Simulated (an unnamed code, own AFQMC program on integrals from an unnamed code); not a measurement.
# F+ (singlet): AFQMC on the coupled-cluster ladder, aug-cc-pVTZ

Aim: compute F+ (singlet) with auxiliary-field quantum Monte Carlo on the same integrals as coupled cluster, and set the energies side by side.

Method: aug-cc-pVTZ, frozen cores; program: unnamed code, Gaussian basis, and an in-house AFQMC program on its integrals; all values are calculated.

To be run: PBE (unrestricted); r2SCAN (unrestricted); PBE0 (unrestricted); B3LYP (unrestricted); wB97M-V (unrestricted); B2PLYP (unrestricted); CCSD(T) on RHF; CCSDT(Q) on RHF; Phaseless AFQMC, CISD trial on RHF; Phaseless AFQMC, single-determinant trial on RHF; Free-projection AFQMC, CISD trial on RHF; UHF; CCSD(T) on UHF; CCSDT(Q) on UHF; Phaseless AFQMC, single-determinant trial on UHF; Phaseless AFQMC, CISD trial on UHF.

6 further runs of the same task are left out: 6 that didn't finish.

## (1) The atom

A free atom, in its lowest state of this spin that the program finds.

1 atom, charge 1, spin multiplicity 1.

## (2) PBE (unrestricted)

File in.yaml:

```yaml
crystal:
  periodic: [false, false, false]
  atoms:
    - {symbol: F, position_ang: [0.000000, 0.000000, 0.000000]}
basis:
  gaussian: {orbitals: aug-cc-pVTZ}
total_charge: 1
magnetization: {spin_polarized: true, initial_magnetization: 0}
hamiltonian: {xc: {name: PBE}}
output: {orbitals: {seedname: orbitals}}
```

Started as:

```sh
$ dft run in.yaml --threads 1 --pin off --events-out ev --progress --plain --max-ram 1382MiB
```

What it wrote:

```text
Functional definition: PBE
  name "PBE"
  cite "Perdew, Burke & Ernzerhof, Phys. Rev. Lett. 77, 3865 (1996) doi:10.1103/PhysRevLett.77.3865"
  parent pbe
  parameter kappa = 0.804
  parameter beta = 0.06672455060314922
  exchange = pbe_x(kappa = kappa, mu = beta*pi^2/3)
  correlation = pbe_c(beta = beta)
206 factors; their error is unknown
mean field evaluation 1: about -2688.6507 eV, gradient 3.0e1 eV
mean field evaluation 2: about -2689.2558 eV, gradient 2.5e1 eV
mean field evaluation 4: about -2690.4938 eV, gradient 8.2e0 eV
mean field evaluation 8: about -2690.4111 eV, gradient 1.1e1 eV
mean field evaluation 16: about -2690.6036 eV, gradient 2.3e-5 eV
mean field evaluation 32: about -2693.4239 eV, gradient 9.5e-2 eV
mean field evaluation 64: about -2690.6036 eV, gradient 1.5e-3 eV
mean field evaluation 96: about -2693.4240 eV, gradient 2.3e-5 eV
mean field -2693.42395585 eV, -98.9815047092 hartree, gradient 1.6e-5 eV, S^2 1.002035; 13 other end points of the search recorded, 0 dependent functions left out
reference -2693.42396124 eV, -98.9815049071 hartree; 4, 4 occupied and 42, 42 virtual orbitals, 206 factors
Total energy: -2693.42396124 eV, -98.9815049071 hartree
```

Wall time 1.7 s (1 thread of Arm Neoverse V2, shared host).

From the report: ⟨S²⟩ of the determinant 1.002 (pure singlet: 0.00). The determinant is far from a pure spin state, so its energy mixes those of several spin states (harmless only where they are near-degenerate, as at dissociation).

## (3) r2SCAN (unrestricted)

Changes to in.yaml since step 2:

```diff
@@ -8,3 +8,2 @@
 magnetization: {spin_polarized: true, initial_magnetization: 0}
-hamiltonian: {xc: {name: PBE}}
-output: {orbitals: {seedname: orbitals}}
+hamiltonian: {xc: {name: r2SCAN}}
```

Same command.

What it wrote, shortened:

```text
Functional definition: r2SCAN
  name "r2SCAN"
  cite "Furness, Kaplan, Ning, Perdew & Sun, J. Phys. Chem. Lett. 11, 8208 (2020) doi:10.1021/acs.jpclett.0c02405"
  cite "Furness, Kaplan, Ning, Perdew & Sun, J. Phys. Chem. Lett. 11, 9248 (2020) doi:10.1021/acs.jpclett.0c03077"
  parent r2scan
[...]
206 factors; their error is unknown
[...]
mean field -2695.18731034 eV, -99.0463067913 hartree, gradient 3.1e-5 eV, S^2 1.004161; 5 other end points of the search recorded, 0 dependent functions left out
reference -2695.18731204 eV, -99.0463068539 hartree; 4, 4 occupied and 42, 42 virtual orbitals, 206 factors
Total energy: -2695.18731204 eV, -99.0463068539 hartree
```

Wall time 2 s (1 thread of Arm Neoverse V2, shared host).

From the report: ⟨S²⟩ of the determinant 1.004 (pure singlet: 0.00). The determinant is far from a pure spin state, so its energy mixes those of several spin states (harmless only where they are near-degenerate, as at dissociation).

## (4) PBE0 (unrestricted)

Changes to in.yaml since step 3:

```diff
@@ -8,2 +8,3 @@
 magnetization: {spin_polarized: true, initial_magnetization: 0}
-hamiltonian: {xc: {name: r2SCAN}}
+hamiltonian: {xc: {name: PBE0}}
+output: {orbitals: {seedname: orbitals}}
```

Launched as before.

What it wrote:

```text
Functional definition: PBE0
  name "PBE0"
  cite "Adamo & Barone, J. Chem. Phys. 110, 6158 (1999) doi:10.1063/1.478522"
  cite "Perdew, Burke & Ernzerhof, Phys. Rev. Lett. 77, 3865 (1996) doi:10.1103/PhysRevLett.77.3865"
  parent pbe
  parameter a = 0.25
  parameter kappa = 0.804
  parameter beta = 0.06672455060314922
  exchange = (1 - a)*pbe_x(kappa = kappa, mu = beta*pi^2/3) + a*exact_x
  correlation = pbe_c(beta = beta)
211 factors; their error is unknown
mean field evaluation 1: about -2689.8179 eV, gradient 2.3e1 eV
mean field evaluation 2: about -2690.4968 eV, gradient 1.3e1 eV
mean field evaluation 4: about -2690.8745 eV, gradient 2.7e-3 eV
mean field evaluation 8: about -2690.8710 eV, gradient 1.1e-4 eV
mean field evaluation 16: about -2693.7349 eV, gradient 1.3e0 eV
mean field evaluation 32: about -2690.8745 eV, gradient 2.5e-4 eV
mean field -2693.75431489 eV, -98.9936451798 hartree, gradient 1.5e-5 eV, S^2 1.002841; 4 other end points of the search recorded, 0 dependent functions left out
reference -2693.75431823 eV, -98.9936453026 hartree; 4, 4 occupied and 42, 42 virtual orbitals, 211 factors
Total energy: -2693.75431823 eV, -98.9936453026 hartree
```

Wall time 0.51 s (1 thread of Arm Neoverse V2, shared host).

From the report: ⟨S²⟩ of the determinant 1.003 (pure singlet: 0.00). The determinant is far from a pure spin state, so its energy mixes those of several spin states (harmless only where they are near-degenerate, as at dissociation).

## (5) B3LYP (unrestricted)

Changes to in.yaml since step 4:

```diff
@@ -8,3 +8,2 @@
 magnetization: {spin_polarized: true, initial_magnetization: 0}
-hamiltonian: {xc: {name: PBE0}}
-output: {orbitals: {seedname: orbitals}}
+hamiltonian: {xc: {name: B3LYP}}
```

Launched as before.

What it wrote, shortened:

```text
Functional definition: B3LYP
  name "B3LYP"
  cite "Stephens, Devlin, Chabalowski & Frisch, J. Phys. Chem. 98, 11623 (1994) doi:10.1021/j100096a001"
  cite "Becke, Phys. Rev. A 38, 3098 (1988) doi:10.1103/PhysRevA.38.3098"
  cite "Lee, Yang & Parr, Phys. Rev. B 37, 785 (1988) doi:10.1103/PhysRevB.37.785"
  cite "Vosko, Wilk & Nusair, Can. J. Phys. 58, 1200 (1980) doi:10.1139/p80-159"
[...]
206 factors; their error is unknown
[...]
mean field -2696.08709691 eV, -99.0793733379 hartree, gradient 2.1e-5 eV, S^2 1.002299; 4 other end points of the search recorded, 0 dependent functions left out
reference -2696.08715519 eV, -99.0793754798 hartree; 4, 4 occupied and 42, 42 virtual orbitals, 206 factors
Total energy: -2696.08715519 eV, -99.0793754798 hartree
```

Run time: 0.6 s. Hardware: 1 thread of Arm Neoverse V2, shared host.

From the report: ⟨S²⟩ of the determinant 1.002 (pure singlet: 0.00). The determinant is far from a pure spin state, so its energy mixes those of several spin states (harmless only where they are near-degenerate, as at dissociation).

## (6) wB97M-V (unrestricted)

Changes to in.yaml since step 5:

```diff
@@ -8,2 +8,3 @@
 magnetization: {spin_polarized: true, initial_magnetization: 0}
-hamiltonian: {xc: {name: B3LYP}}
+hamiltonian: {xc: {name: wB97M-V}}
+output: {orbitals: {seedname: orbitals}}
```

Launched as before.

What it wrote, shortened:

```text
Functional definition: wB97M-V
  name "wB97M-V"
  cite "Mardirossian & Head-Gordon, J. Chem. Phys. 144, 214110 (2016) doi:10.1063/1.4952647"
  cite "Becke, J. Chem. Phys. 107, 8554 (1997) doi:10.1063/1.475007"
  cite "Vydrov & Van Voorhis, J. Chem. Phys. 133, 244103 (2010) doi:10.1063/1.3521275"
  # Of w^i u^j: cxij and so on, Table III.
[...]
  gx(w, u) = 1 - cx + cx01*u + cx10*w
  gss(w, u) = css00 + css04*u^4 + css10*w + css20*w^2 + css43*w^4*u^3
  gos(w, u) = cos00 + cos10*w + (cos20 + cos21*u)*w^2 + (cos60 + cos61*u)*w^6
[...]
      + integral(e_c_pw_mod_opposite_spin*gos(b97_w_opposite, b97_u_opposite)) + vv10(b, c)
206 factors; their error is unknown
40 factors; integrals over basis functions are off by at most 1.3e-4 eV
[...]
mean field -2695.51710458 eV, -99.0584265062 hartree, gradient 1.7e-5 eV, S^2 1.001944; 4 other end points of the search recorded, 0 dependent functions left out
reference -2695.51711048 eV, -99.0584267230 hartree; 4, 4 occupied and 42, 42 virtual orbitals, 206 factors
Total energy: -2695.51711048 eV, -99.0584267230 hartree
```

Run time: 1.5 s. Hardware: 1 thread of Arm Neoverse V2, shared host.

From the report: ⟨S²⟩ of the determinant 1.002 (pure singlet: 0.00). The determinant is far from a pure spin state, so its energy mixes those of several spin states (harmless only where they are near-degenerate, as at dissociation).

## (7) B2PLYP (unrestricted)

Changes to in.yaml since step 6:

```diff
@@ -8,3 +8,3 @@
 magnetization: {spin_polarized: true, initial_magnetization: 0}
-hamiltonian: {xc: {name: wB97M-V}}
-output: {orbitals: {seedname: orbitals}}
+hamiltonian: {xc: {name: B2PLYP}}
+correlation: {electrons: outside_noble_gas}
```

Same command.

What it wrote, shortened:

```text
Functional definition: B2PLYP
  name "B2PLYP"
  cite "Grimme, J. Chem. Phys. 124, 034108 (2006) doi:10.1063/1.2148954"
  cite "Becke, Phys. Rev. A 38, 3098 (1988) doi:10.1103/PhysRevA.38.3098"
  cite "Lee, Yang & Parr, Phys. Rev. B 37, 785 (1988) doi:10.1103/PhysRevB.37.785"
[...]
288 factors; integrals over basis functions are off by at most 1.9e-4 eV
[...]
mean field -2693.68558222 eV, -98.9911193011 hartree, gradient 5.6e-6 eV, S^2 1.003789; 4 other end points of the search recorded, 0 dependent functions left out
1 core orbitals not correlated: weight in the atoms' cores, before any rotation towards them, 1.000 or more for the frozen orbitals, at most 0.000 for the correlated occupied ones
reference -2693.68561569 eV, -98.9911205311 hartree; 3, 3 occupied and 42, 42 virtual orbitals, 288 factors
second order -4.47524831 eV of doubles, -0.00000000 eV of singles
Total energy: -2694.89393274 eV, -99.0355253634 hartree
```

Wall time 0.72 s (1 thread of Arm Neoverse V2, shared host).

From the report: ⟨S²⟩ of the determinant 1.004 (pure singlet: 0.00). The determinant is far from a pure spin state, so its energy mixes those of several spin states (harmless only where they are near-degenerate, as at dissociation).

## (8) CCSD(T) on RHF

File in.yaml:

```yaml
crystal:
  periodic: [false, false, false]
  atoms:
    - {symbol: F, position_ang: [0.000000, 0.000000, 0.000000]}
basis:
  gaussian: {orbitals: aug-cc-pVTZ}
total_charge: 1
magnetization: {spin_polarized: false}
correlation: {method: ccsd_t, electrons: outside_noble_gas, hamiltonian_folder: ham}
```

Launched as before.

What it wrote, shortened:

```text
Functional definition: HF
  name "HF"
  cite "Fock, Z. Phys. 61, 126 (1930) doi:10.1007/BF01340294"
  parent pbe
[...]
288 factors; integrals over basis functions are off by at most 1.9e-4 eV
[...]
mean field -2684.92427779 eV, -98.6691473016 hartree, gradient 2.8e-6 eV, S^2 0.000000; 3 other end points of the search recorded, 0 dependent functions left out; unrestricted orbitals would lower it
[...]
unrestricted determinant -2688.04964930 eV, -98.7840025864 hartree, S^2 1.0066
1 core orbitals not correlated: weight in the atoms' cores, before any rotation towards them, 1.000 or more for the frozen orbitals, at most 0.000 for the correlated occupied ones
reference -2684.92427779 eV, -98.6691473016 hartree; 3, 3 occupied and 42, 42 virtual orbitals, 288 factors
second order -4.58681277 eV of doubles, -0.00000000 eV of singles
cycle   1  -5.06068144 eV  change   -4.7e-1 eV  update   4.6e-2
[...]
cycle  10  -5.70363217 eV  change   -5.5e-6 eV  update   7.3e-7
perturbative correction -0.31558291 eV, -0.0115974582 hartree
Total energy: -2690.94349287 eV, -98.8903493759 hartree
```

Wall time 0.36 s (1 thread of Arm Neoverse V2, shared host).

From the report: correlation -6.0192 eV; T1 0.004; largest double amplitude 0.29.

This run also writes the integrals to the folder ham.

## (9) CCSDT(Q) on RHF

Changes to in.yaml since step 8:

```diff
@@ -8,2 +8,2 @@
 magnetization: {spin_polarized: false}
-correlation: {method: ccsd_t, electrons: outside_noble_gas, hamiltonian_folder: ham}
+correlation: {method: ccsdt_q, electrons: outside_noble_gas}
```

Same command.

What it wrote, shortened:

```text
Functional definition: HF
  name "HF"
  cite "Fock, Z. Phys. 61, 126 (1930) doi:10.1007/BF01340294"
  parent pbe
[...]
448 factors; integrals over basis functions are off by at most 2.5e-8 eV
[...]
mean field -2684.92427779 eV, -98.6691473019 hartree, gradient 1.9e-6 eV, S^2 0.000000; 3 other end points of the search recorded, 0 dependent functions left out; unrestricted orbitals would lower it
[...]
unrestricted determinant -2688.04964962 eV, -98.7840025981 hartree, S^2 1.0066
1 core orbitals not correlated: weight in the atoms' cores, before any rotation towards them, 1.000 or more for the frozen orbitals, at most 0.000 for the correlated occupied ones
reference -2684.92427779 eV, -98.6691473019 hartree; 3, 3 occupied and 42, 42 virtual orbitals, 448 factors
second order -4.58683165 eV of doubles, -0.00000000 eV of singles
cycle   1  -5.06069501 eV  change   -4.7e-1 eV  update   4.8e-2
[...]
cycle  15  -6.09867538 eV  change    4.8e-7 eV  update   3.7e-7
perturbative correction -0.09086141 eV, -0.0033390954 hartree
Total energy: -2691.11381459 eV, -98.8966085836 hartree
```

Run time: 2.7 s. Hardware: 1 thread of Arm Neoverse V2, shared host.

From the report: correlation -6.1895 eV; T1 0.004; largest double amplitude 0.45.

## (10) Phaseless AFQMC, CISD trial on RHF

It reads the integrals that the CCSD(T) run on this determinant wrote.

Started as:

```sh
$ afqmc ham --method phaseless --trial cisd --walkers 60 --populations 1 --least-time 40 --time-step 0.005 --steps-per-block 50 --equilibration-blocks 28 --max-blocks 300 --target-error 0.00029 --factor-cut 1e-05 --seed 1045 --release-times 0.24,0.51,0.99,1.62,2.4 --release-step 0.03 --release-every 4 --taylor-order 6
```

What it wrote:

```text
orbitals 45  electrons 3 3  factors 287 of 288
reference energy -98.66914730 Eh
CCSD correlation -0.20960433 Eh in 9 cycles, weight of the determinant in the CISD state 0.8250
energy of the start -98.878751 Eh
 block  time / (1/Eh)  mean weight  energy / Eh
     1     0.250  0.9993  -98.879254
     2     0.500  1.0034  -98.881596
     3     0.750  0.9990  -98.881346
     4     1.000  1.0030  -98.880979
     5     1.250  1.0009  -98.882103
     6     1.500  1.0008  -98.882958
     7     1.750  0.9998  -98.883108
     8     2.000  0.9987  -98.885986
     9     2.250  0.9976  -98.884987
    10     2.500  1.0003  -98.885183
    17     4.250  0.9986  -98.890439
    25     6.250  0.9987  -98.894271
    33     8.250  1.0046  -98.890890
    41    10.250  1.0016  -98.894311
    49    12.250  1.0033  -98.897843
    57    14.250  1.0044  -98.893362
    65    16.250  1.0007  -98.904395
    73    18.250  0.9998  -98.896902
    81    20.250  0.9954  -98.902527
    89    22.250  1.0016  -98.891709
    97    24.250  1.0051  -98.894161
   105    26.250  1.0040  -98.895150
   113    28.250  1.0032  -98.896768
   121    30.250  1.0032  -98.891076
   129    32.250  1.0074  -98.894089
   137    34.250  1.0014  -98.902123
   145    36.250  1.0025  -98.908425
   153    38.250  0.9948  -98.900151
   161    40.250  0.9981  -98.903694
   169    42.250  1.0015  -98.893382
   177    44.250  0.9961  -98.898038
   185    46.250  0.9958  -98.897710
   193    48.250  0.9979  -98.901989
   201    50.250  1.0018  -98.896898
   209    52.250  1.0006  -98.892310
   217    54.250  0.9984  -98.897462
   225    56.250  1.0000  -98.899944
   233    58.250  1.0034  -98.898703
   241    60.250  0.9832  -98.899620
   249    62.250  1.0033  -98.891968
   257    64.250  0.9986  -98.886042
   265    66.250  1.0055  -98.892756
   273    68.250  1.0004  -98.893789
   281    70.250  0.9964  -98.890922
   289    72.250  1.0065  -98.897985
   297    74.250  0.9993  -98.847453
   305    76.250  1.0002  -98.898590
   313    78.250  0.9984  -98.889855
   321    80.250  1.0050  -98.893825
blocks merged  error / Eh  count
     1  0.000418  300
     2  0.000476  150
     4  0.000548  75
     8  0.000585  37
    16  0.000594  18
    32  0.000717  9
released: time / (1/Eh)  energy / Eh  error  mean overlap
  0.24  -98.897279  0.001000  1.0041
  0.51  -98.899297  0.001017  0.9967
  0.99  -98.899642  0.001216  0.9919
  1.62  -98.899704  0.001995  0.9755
  2.40  -98.898182  0.003154  0.9264
energy -98.897217 +/- 0.000594 Eh
```

Energy -2691.1304 ± 0.0162 eV. Caveats: constraint bias not in the error; error above the target.

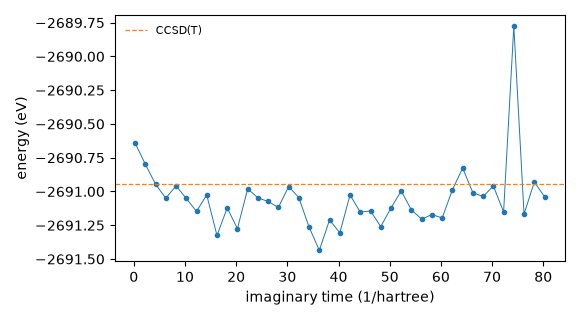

Block energies along the walk.

## (11) Phaseless AFQMC, single-determinant trial on RHF

It reads the integrals that the CCSD(T) run on this determinant wrote.

Started as:

```sh
$ afqmc ham --method phaseless --trial hf --walkers 120 --populations 1 --least-time 40 --time-step 0.005 --steps-per-block 20 --equilibration-blocks 112 --max-blocks 600 --target-error 0.00087 --factor-cut 1e-05 --seed 5030 --taylor-order 6
```

What it wrote:

```text
orbitals 45  electrons 3 3  factors 287 of 288
reference energy -98.66914730 Eh
CCSD correlation -0.20960433 Eh in 9 cycles, weight of the determinant in the CISD state 0.8250
energy of the start -98.669147 Eh
 block  time / (1/Eh)  mean weight  energy / Eh
     1     0.100  1.0029  -98.766335
     2     0.200  0.9982  -98.811789
     3     0.300  1.0024  -98.825726
     4     0.400  1.0013  -98.845733
     5     0.500  0.9996  -98.843062
     6     0.600  0.9979  -98.847739
     7     0.700  0.9997  -98.858533
     8     0.800  1.0005  -98.845860
     9     0.900  0.9978  -98.860003
    10     1.000  1.0013  -98.855703
    18     1.800  0.9996  -98.866916
    35     3.500  1.0010  -98.872284
    52     5.200  1.0010  -98.887424
    69     6.900  1.0007  -98.859599
    86     8.600  1.0014  -98.887136
   103    10.300  1.0010  -98.876089
   120    12.000  0.9992  -98.849049
   137    13.700  1.0009  -98.909044
   154    15.400  1.0031  -98.875585
   171    17.100  1.0022  -98.878270
   188    18.800  1.0012  -98.964130
   205    20.500  1.0000  -98.863603
   222    22.200  0.9998  -98.973841
   239    23.900  0.9964  -98.862192
   256    25.600  1.0004  -98.913753
   273    27.300  1.0037  -98.924372
   290    29.000  0.9985  -98.977502
   307    30.700  0.9965  -98.887461
   324    32.400  1.0004  -98.913639
   341    34.100  0.9974  -99.047259
   358    35.800  0.9996  -98.923313
   375    37.500  0.9996  -98.918119
   392    39.200  1.0016  -98.897311
   409    40.900  0.9950  -98.911005
   426    42.600  0.9989  -98.998631
   443    44.300  1.0009  -98.928021
   460    46.000  0.9959  -98.934931
   477    47.700  1.0009  -98.925867
   494    49.400  1.0013  -98.867641
   511    51.100  0.9999  -98.859363
   528    52.800  0.9985  -98.901214
   545    54.500  0.9986  -98.938467
   562    56.200  1.0036  -98.943164
   579    57.900  1.0043  -98.895789
   596    59.600  1.0007  -98.907743
   613    61.300  0.9997  -98.903682
   630    63.000  1.0015  -98.918570
   647    64.700  1.0035  -98.912162
   664    66.400  1.0001  -98.909247
   681    68.100  1.0036  -98.902183
   698    69.800  1.0024  -98.918500
blocks merged  error / Eh  count
     1  0.001453  600
     2  0.001801  300
     4  0.002272  150
     8  0.002705  75
    16  0.003350  37
    32  0.004246  18
    64  0.004895  9
energy -98.909657 +/- 0.004246 Eh
```

Energy -2691.4689 ± 0.1155 eV. The run doesn't count as converged. Caveats: constraint bias not in the error; error not settled; error above the target.

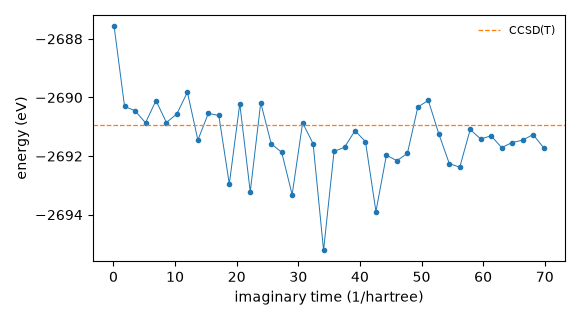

Block energies along the walk.

## (12) Free-projection AFQMC, CISD trial on RHF

It reads the integrals that the CCSD(T) run on this determinant wrote.

Started as:

```sh
$ afqmc ham --method free --trial cisd --walkers 60 --time-step 0.03 --max-blocks 80 --target-error 0.00029 --factor-cut 1e-05 --seed 9097 --times 0,0.3,0.6,1.2,1.8,2.4,3.6,4.8,6 --taylor-order 8
```

What it wrote:

```text
orbitals 45  electrons 3 3  factors 287 of 288
reference energy -98.66914730 Eh
CCSD correlation -0.20960433 Eh in 9 cycles, weight of the determinant in the CISD state 0.8250
repeat  energy at the last time / Eh  error
    10  -98.848797  0.207736
    20  -98.665780  1.603686
    30  -99.013983  0.375182
    40  -98.927234  0.038849
    50  -98.913828  0.019580
    60  -98.909076  0.014691
    70  -98.898394  0.012650
    80  -98.897674  0.011755
time / (1/Eh)  energy / Eh  error  mean overlap
  0.00  -98.878951  0.000204  1.2115
  0.30  -98.888989  0.000292  1.2073
  0.60  -98.890811  0.000402  1.2108
  1.20  -98.891447  0.000575  1.2015
  1.80  -98.893022  0.000861  1.1996
  2.40  -98.891351  0.001194  1.2148
  3.60  -98.890712  0.002469  1.1621
  4.80  -98.893884  0.004414  1.1749
  6.00  -98.897674  0.011755  0.9311
energy -98.897674 +/- 0.011755 Eh
```

Energy -2691.1428 ± 0.3199 eV. The run doesn't count as converged. Caveats: remainder of the start not in the error; phase noise grows fast; error above the target.

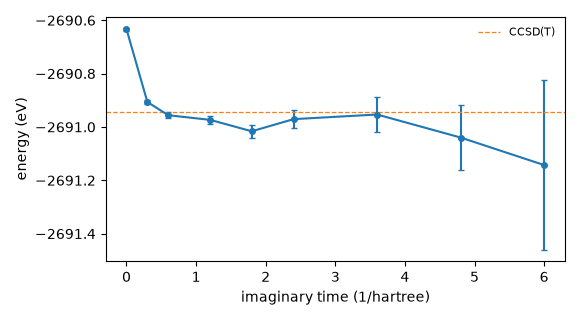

Energy against projection time, with error bars.

(Continued in part 2 of 2.)
